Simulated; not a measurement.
# Light absorbed by a sheet of HfSeS

A sheet of HfSeS, a = 3.711 Å in the plane. Its cell was built from a single layer of ZrSeS, with all Zr replaced by Hf. The response was computed with PBE, for independent particles, on a mesh of 12 × 12 × 1 k-points, with Gaussian lines of 0.25 eV full width. The curve is for a free sheet in a vacuum, with light falling on it at a right angle.

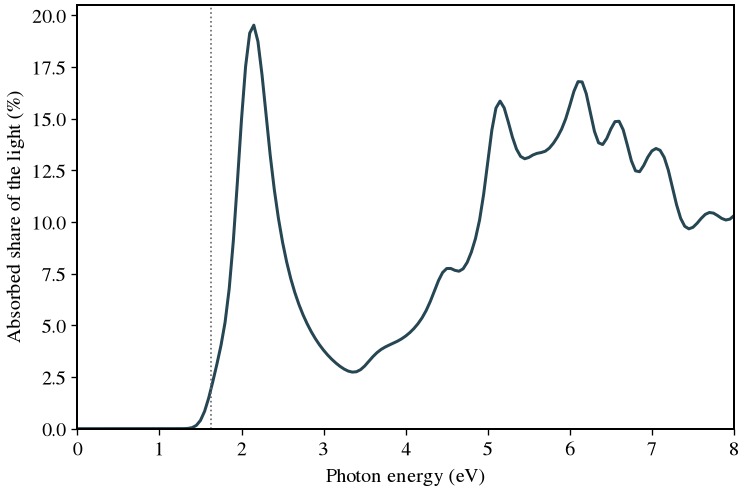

The dotted line marks the smallest vertical gap on the mesh, 1.63 eV. In the range drawn absorption is strongest at 2.1 eV, where the sheet takes up 19.5 % of the light. At 3 eV it absorbs 3.8 %.

Small bumps, above all near the onset, can be left over from the k-mesh. The attraction between electron and hole, which binds excitons especially strongly in sheets, is left out. Local fields are left out too. The smallest gap of all, 0.84 eV on the mesh, is indirect; the weak absorption that sets in there needs phonons and is missing here. PBE as a rule gives too small a gap, while the missing spin–orbit coupling, sizeable for Hf, as a rule widens it. Whether the sheet is stable in this form isn't tested.

Run time: 49 s on 4 threads of Arm Neoverse V2, shared host (SCF and optical response, PBE, HfSeS, 3 atoms, k-mesh 12×12×1, cutoff 420 eV, dense mesh 12×12×1).
